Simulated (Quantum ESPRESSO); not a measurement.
# Band structure of RbNO₃

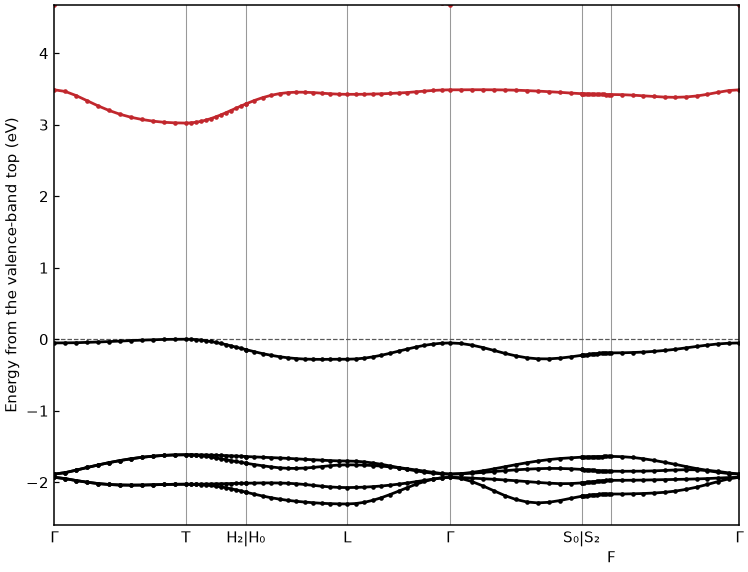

RbNO₃ (space group R3m, No. 160), with a = 5.639 Å and c = 10.381 Å. The plot shows bands computed with PBEsol in Quantum ESPRESSO (a plane-wave cutoff of 544 eV and 6 × 6 × 6 k-points). Dots are the computed points. Zero is the top of the valence band.

Both band edges lie at T on this path. The smallest gap on the path, 3.02 eV, is a vertical one to within 0.01 eV. The uppermost valence band stands alone and spans 0.3 eV. A gap of 1.3 eV parts them from the next set. Gaps from PBEsol tend to fall short of measured ones, often by a third or more. The structure is taken as given: this run doesn't tell whether it is the form that the compound takes at room conditions.

```
point  highest filled (eV)  lowest empty (eV)  difference (eV)
    Γ                −0.05               3.49             3.54
    T                 0.00               3.02             3.02
   H₂                −0.14               3.29             3.44
   H₀                −0.14               3.29             3.44
    L                −0.28               3.42             3.71
   S₀                −0.23               3.43             3.66
   S₂                −0.23               3.43             3.66
    F                −0.19               3.42             3.61
```

Wall times in the study that this comes from, which may hold more runs than are used here (Quantum ESPRESSO's pw.x, PBEsol, RbNO3, 5 atoms, cutoff 544.2 eV), all on 4 MPI ranks of Arm Neoverse V1, shared host:

| run | k-mesh | wall time |
| --- | --- | --- |
| SCF | 6×6×6 | 12 s |
| bands at fixed density | – | 23 s |

Each time is that of one step. Some steps read the files of earlier runs, which need not all be listed here.

[This study's Quantum ESPRESSO runs used version 7.5.]
